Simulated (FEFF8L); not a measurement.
# EXAFS of EuAs₃ at the As K edge

EuAs₃ (space group C2/m, No. 12); a = 9.393 Å, b = 7.640 Å, c = 5.763 Å and β = 112.1°. The EXAFS of one As site was computed with FEFF from the structure: scattering paths within 5.5 Å, amplitude factor 1. Left: the oscillations, weighted by k². Right: the size of their Fourier transform over k from 3 to 14.5 1/Å. Ticks at the foot mark the neighbours' distances.

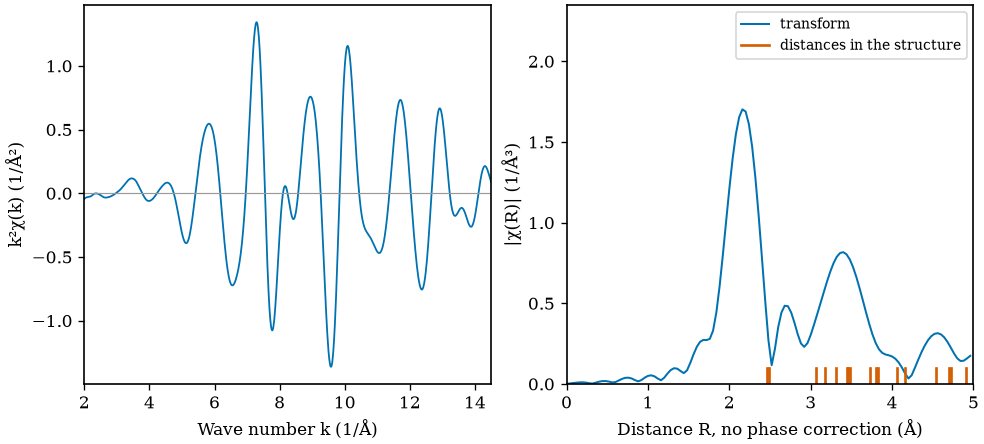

The transform's highest peak stands at 2.17 Å, 0.30 Å short of the nearest shell (one As at 2.47 Å and one As at 2.48 Å): without a phase correction peaks appear at too small a distance. Farther out follow one Eu at 3.07 Å, one Eu at 3.17 Å and one Eu at 3.31 Å. The crystal has two inequivalent As sites, over which a measurement averages. The curves are for 77 K; the thermal damping follows a Debye model with 280 K, an assumed value. One Debye temperature serves for all pairs, so stiff bonds are damped too much and soft ones too little. The cell is a computed one, so distances may differ a little from measured ones.

The run (FEFF8L, EXAFS paths, EuAs3, core hole full) took 1.9 s on 1 thread of Arm Neoverse N1, shared host.
